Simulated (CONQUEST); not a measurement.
**Run report: MoS$_{2}$, converge calculation**

MoS$_{2}$ (slab, 12 atoms in the cell), computed with Kohn-Sham DFT of a periodic cell, PBEsol, PseudoDojo NC PBEsol, no spin polarisation (CONQUEST 1.3).

The structure derives from a Materials Project entry. It belongs to a series of runs on one base structure; here: grid_cutoff = 130.

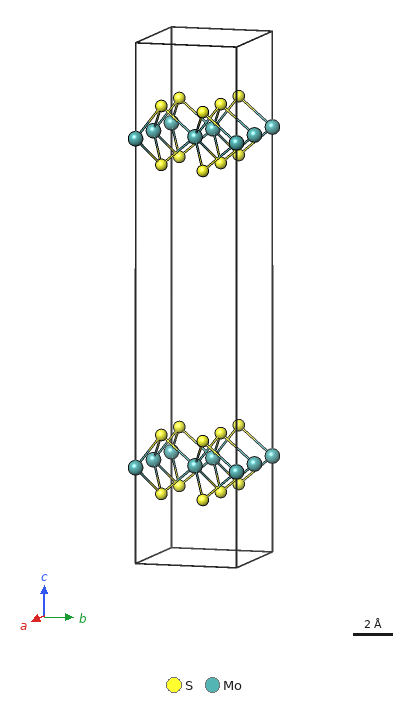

Figure 1. The input geometry (ball-and-stick view of the 2 × 1 repeat of the cell, with the vacuum cut short, seen slightly off an axis). Near neighbours in the crystal (not all of them lie inside the picture): S has 3 Mo at 2.41 Å; Mo has 6 S at 2.41 Å.

The input
```
IO.Title MoS2
IO.Coordinates coords.dat
IO.FractionalAtomicCoords T
IO.Iprint 2
IO.Iprint_init 1
General.NumberOfSpecies 2
General.PseudopotentialType hamann
AtomMove.TypeOfRun static
AtomMove.FullStress T
Grid.GridCutoff 130
DM.SolutionMethod diagon
Diag.MPMesh T
Diag.GammaCentred T
Diag.MPMeshX 6
Diag.MPMeshY 4
Diag.MPMeshZ 1
Diag.kT 0.00183747
minE.SCTolerance 1e-6
SC.MaxIters 100
IO.AtomChargeOutput T
SC.KerkerPreCondition T
SC.KerkerFactor 0.3
SC.LinearMixingFactor 0.3
%block ChemicalSpeciesLabel
1 32.070 S
2 95.940 Mo
%endblock
```

Command:
```bash
OMP_NUM_THREADS=1 Conquest
```

Log
```
Simulation cell dimensions:     6.0171 a0 x    10.4220 a0 x    66.9667 a0

      Atomic coordinates (a0)
         Atom         X         Y         Z  Species
            1    3.0086    1.7370   52.7938        1
            2   -0.0000    6.9480   52.7938        1
            3    0.0000    0.0000   49.8622        2
            4    3.0086    5.2110   49.8622        2
            5    3.0086    1.7370   46.9306        1
            6   -0.0000    6.9480   46.9306        1
            7    3.0086    1.7370   20.0361        1
            8   -0.0000    6.9480   20.0361        1
            9    0.0000    0.0000   17.1045        2
           10    3.0086    5.2110   17.1045        2
           11    3.0086    1.7370   14.1729        1
           12   -0.0000    6.9480   14.1729        1

         Monkhorst-Pack mesh:   6 x   4 x   1 gamma-centred
        This calculation includes non-local pseudopotentials,
         with a maximum core radius of      7.91802317

    Job title: MoS2
    Job to be run: static calculation

    Ground state search:
      Support functions represented with PAO basis
      1:1 PAO to SF mapping
      Non-spin-polarised electrons
      Solving for the K matrix using diagonalisation
      Using Fermi-Dirac smearing

    Integration grid size:     32 x   60 x  360

    Integration grid spacing:  0.188 a0 x 0.174 a0 x 0.186 a0

    Number of species:  2
    --------------------------------------------------------
    |   #  mass (au)  Charge (e)  SF Rad (a0)  NSF  Label  |
    --------------------------------------------------------
    |   1     32.070       6.000        6.393    9  S      |
    |   2     95.940      14.000        8.274   13  Mo     |
    --------------------------------------------------------
          SCF tolerance:                 0.00000100
          SCF iterations:               100

    LibXC version:  6. 2. 2
    Using the GGA functional Perdew, Burke & Ernzerhof SOL
    Using the GGA functional Perdew, Burke & Ernzerhof SOL

           radial cut-off to be used is taken to be max PAO cut-off radius for this species:    6.083497

           greatest ang. mom. for making density from PAOs:  2

           radial cut-off to be used is taken to be max PAO cut-off radius for this species:    7.918023

           greatest ang. mom. for making density from PAOs:  2
    Minimum blocs/proc is    10800. Maximum blocs/proc is    10800
    set_atom_dens: In set_atomic_density, electrons :     104.000000000000
 matrix_size & matrix_size_padH =          124         124

    Screened ion int: energy:    -289.233215014730 Ha

    new_SC_potl: Starting.  Tolerance:  0.10000E-05

    PulayMixSC: Starting Pulay mixing, A_up =  0.300 A_dn =  0.300
    PulayMixSC: Spin non-polarised calculation.
    PulayMixSC: with Kerker preconditioning, q0 =  0.300
          Harris-Foulkes Energy            :      -369.702867731951017 Ha
          (TS=0 as O(N) or entropic contribution is negligible)
          DFT Total Energy                 :      -368.604467476429875 Ha
          Total number of electrons        :       104.000000000002814
    PulayMixSC: Pulay iteration     1 residual:              0.35392E-02
          Harris-Foulkes Energy            :      -369.567232963320521 Ha
          (TS=0 as O(N) or entropic contribution is negligible)
          DFT Total Energy                 :      -369.022301101552955 Ha
          Total number of electrons        :       104.000022091325903
    PulayMixSC: Pulay iteration     2 residual:              0.25369E-02
          Harris-Foulkes Energy            :      -369.440094639114534 Ha
          (TS=0 as O(N) or entropic contribution is negligible)
          DFT Total Energy                 :      -369.425916726483251 Ha
          Total number of electrons        :       104.000074251863396
    PulayMixSC: Pulay iteration     3 residual:              0.69184E-03
          Harris-Foulkes Energy            :      -369.457033129529123 Ha
          (TS=0 as O(N) or entropic contribution is negligible)
          DFT Total Energy                 :      -369.362603558243336 Ha
          Total number of electrons        :       104.000062522335767
    PulayMixSC: Pulay iteration     4 residual:              0.10707E-02
          Harris-Foulkes Energy            :      -369.436125135048769 Ha
          (TS=0 as O(N) or entropic contribution is negligible)
          DFT Total Energy                 :      -369.430605779888253 Ha
          Total number of electrons        :       104.000085182471409
    PulayMixSC: Pulay iteration     5 residual:              0.21464E-03
          Harris-Foulkes Energy            :      -369.435211114174990 Ha
          (TS=0 as O(N) or entropic contribution is negligible)
          DFT Total Energy                 :      -369.434955851695008 Ha
          Total number of electrons        :       104.000078860365306
    PulayMixSC: Pulay iteration     6 residual:              0.48959E-04
          Harris-Foulkes Energy            :      -369.435208650193658 Ha
          (TS=0 as O(N) or entropic contribution is negligible)
          DFT Total Energy                 :      -369.434986410675947 Ha
          Total number of electrons        :       104.000079321917724
    PulayMixSC: Pulay iteration     7 residual:              0.46255E-04
          Harris-Foulkes Energy            :      -369.435190326592988 Ha
          (TS=0 as O(N) or entropic contribution is negligible)
          DFT Total Energy                 :      -369.435200955352286 Ha
          Total number of electrons        :       104.000080271274499
    PulayMixSC: Pulay iteration     8 residual:              0.10409E-04
          Harris-Foulkes Energy            :      -369.435192538332501 Ha
          (TS=0 as O(N) or entropic contribution is negligible)
          DFT Total Energy                 :      -369.435200206780451 Ha
          Total number of electrons        :       104.000080203864741
    PulayMixSC: Pulay iteration     9 residual:              0.89644E-05
          Harris-Foulkes Energy            :      -369.435198952836572 Ha
          (TS=0 as O(N) or entropic contribution is negligible)
          DFT Total Energy                 :      -369.435203569322425 Ha
          Total number of electrons        :       104.000079810367069
    PulayMixSC: Pulay iteration    10 residual:              0.60369E-05
          Harris-Foulkes Energy            :      -369.435201633077895 Ha
          (TS=0 as O(N) or entropic contribution is negligible)
          DFT Total Energy                 :      -369.435204721666764 Ha
          Total number of electrons        :       104.000079627742750
    PulayMixSC: Pulay iteration    11 residual:              0.47543E-05
          Harris-Foulkes Energy            :      -369.435204056845748 Ha
          (TS=0 as O(N) or entropic contribution is negligible)
          DFT Total Energy                 :      -369.435205401624557 Ha
          Total number of electrons        :       104.000079711559536
    PulayMixSC: Pulay iteration    12 residual:              0.34143E-05
          Harris-Foulkes Energy            :      -369.435204611265362 Ha
          (TS=0 as O(N) or entropic contribution is negligible)
          DFT Total Energy                 :      -369.435205522877936 Ha
          Total number of electrons        :       104.000079781140272
    PulayMixSC: Pulay iteration    13 residual:              0.29924E-05
          Harris-Foulkes Energy            :      -369.435205557480458 Ha
          (TS=0 as O(N) or entropic contribution is negligible)
          DFT Total Energy                 :      -369.435205643012182 Ha
          Total number of electrons        :       104.000079848662395
    PulayMixSC: Pulay iteration    14 residual:              0.16047E-05
          Harris-Foulkes Energy            :      -369.435205584340849 Ha
          (TS=0 as O(N) or entropic contribution is negligible)
          DFT Total Energy                 :      -369.435205644959296 Ha
          Total number of electrons        :       104.000079854128458
    PulayMixSC: Pulay iteration    15 residual:              0.12777E-05
          Harris-Foulkes Energy            :      -369.435205502891051 Ha
          (TS=0 as O(N) or entropic contribution is negligible)
          DFT Total Energy                 :      -369.435205628432868 Ha
          Total number of electrons        :       104.000079868342908
    PulayMixSC: Pulay iteration    16 residual:              0.10316E-05
          Harris-Foulkes Energy            :      -369.435205450012234 Ha
          (TS=0 as O(N) or entropic contribution is negligible)
          DFT Total Energy                 :      -369.435205630291762 Ha
          Total number of electrons        :       104.000079862411994
    PulayMixSC: Pulay iteration    17 residual:              0.89990E-06
    PulayMixSC: Reached SCF tolerance of  0.89990E-06 after     17 iterations
      | Number of electrons      =       104.000080
      |* band energy as 2Tr[K.H] =       -84.968670070001494 Ha
      |  screened ion-ion energy =      -289.233215014729751 Ha
      |  Ha correction           =         4.047837720661104 Ha
      |  XC correction           =         0.718840188449959 Ha
      |* Harris-Foulkes energy   =      -369.435205450012234 Ha
      |* DFT total energy        =      -369.435205630291762 Ha
      |  estimated accuracy      =         0.000000180279528 Ha

    force: Forces on atoms (Ha/a0)
    force:  Atom   X              Y              Z
    force:     1   0.0000000028  -0.0000828308   0.0114099797
    force:     2   0.0000000029  -0.0000828306   0.0114099797
    force:     3  -0.0000000069   0.0001022013  -0.0000396355
    force:     4  -0.0000000069   0.0001022013  -0.0000396355
    force:     5   0.0000000028   0.0000195612  -0.0113581139
    force:     6   0.0000000029   0.0000195614  -0.0113581139
    force:     7   0.0000000027   0.0000195612   0.0113581139
    force:     8   0.0000000029   0.0000195614   0.0113581139
    force:     9  -0.0000000069   0.0001022013   0.0000396355
    force:    10  -0.0000000069   0.0001022013   0.0000396355
    force:    11   0.0000000028  -0.0000828308  -0.0114099797
    force:    12   0.0000000029  -0.0000828306  -0.0114099797

    force: Maximum force :        0.01140998(Ha/a0) on atom         2 in z direction
    force: Force Residual:        0.00929540 Ha/a0
    force: Total stress:          0.06443855    -0.00000017     0.00000000 GPa
                            -0.00000023     0.06649865    -0.00000000
                            -0.00000000     0.00000000    -1.88900013
    force: Average pressure:      0.58602098 GPa

    force: Finished force
    get_E_and_F: Change in energy during last step of electronic optimisation:  0.52879E-07

    BIBLIOGRAPHY: Please consider citing the following references in the conquest.bib file

    CONQUEST:         Bowler2002pt, Miyazaki2004, Nakata2020
    Basis:            Bowler2019
    DM:               Bowler:2006xr
    Pseudopotentials: Hamann2013, Bowler2019
    XC references from LibXC:
```

File coords.dat
```
    6.0171262413     0.0000000000     0.0000000000
    0.0000000000    10.4219683659     0.0000000000
    0.0000000000     0.0000000000    66.9666970400
12
  0.4999999950   0.1666666650   0.7883582950 1 T T T
  0.9999999950   0.6666666650   0.7883582950 1 T T T
  0.0000000000   0.0000000000   0.7445816190 2 T T T
  0.5000000000   0.5000000000   0.7445816190 2 T T T
  0.4999999950   0.1666666650   0.7008049430 1 T T T
  0.9999999950   0.6666666650   0.7008049430 1 T T T
  0.4999999950   0.1666666650   0.2991950570 1 T T T
  0.9999999950   0.6666666650   0.2991950570 1 T T T
  0.0000000000   0.0000000000   0.2554183810 2 T T T
  0.5000000000   0.5000000000   0.2554183810 2 T T T
  0.4999999950   0.1666666650   0.2116417050 1 T T T
  0.9999999950   0.6666666650   0.2116417050 1 T T T
```

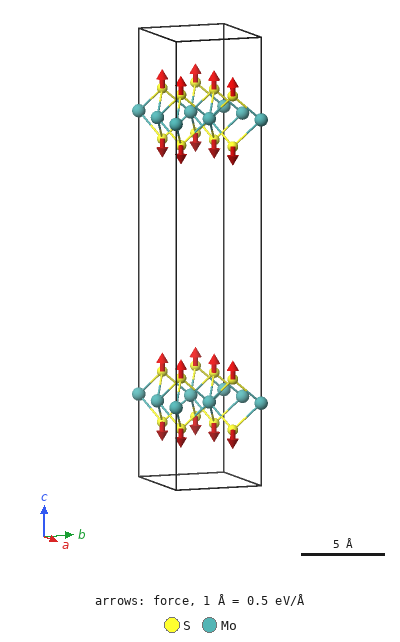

Figure 2. Forces on the atoms as red arrows (ball-and-stick view of the 2 × 1 repeat of the cell, with the vacuum cut short, seen slightly off an axis); the smallest are left out. The largest act on S1, S2, S11, S12 (0.59 eV/Å); S5, S6, S7, S8 (0.58 eV/Å). Atoms are counted from 1 in the order of the input and aren't labelled in the picture. The geometry is not a stationary point of this energy.

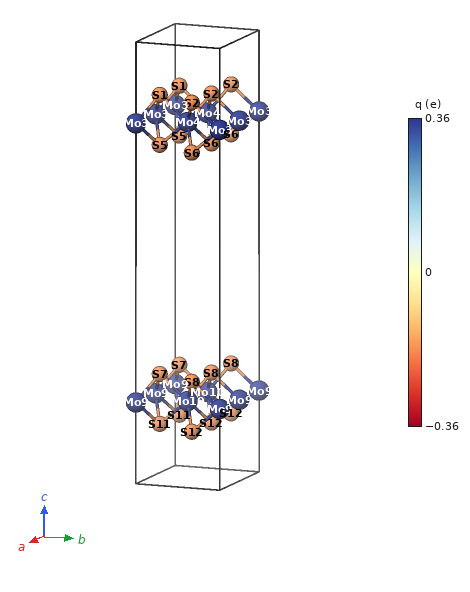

Figure 3. Mulliken charges, as the colour of each atom (ball-and-stick view of the 2 × 1 repeat of the cell, with the vacuum cut short, seen slightly off an axis; atoms are numbered from 1 in the order of the input). By element: S −0.17 and Mo +0.35 e.

Key numbers

- outcome: converged
- electrons treated: 104
- free energy: −10052.8441 eV
- Fermi energy of the self-consistent step: −5.029 eV
- gap on the k-point mesh: 1.36 eV
- largest force (length of the vector): 0.587 eV/Å
- hardware: 1 thread of AMD EPYC (Zen 3), 189 GiB of memory available, shared host
- wall time: 3 min
- peak memory: 1.4 GiB

Points of doubt noted for this run: small atomic basis.
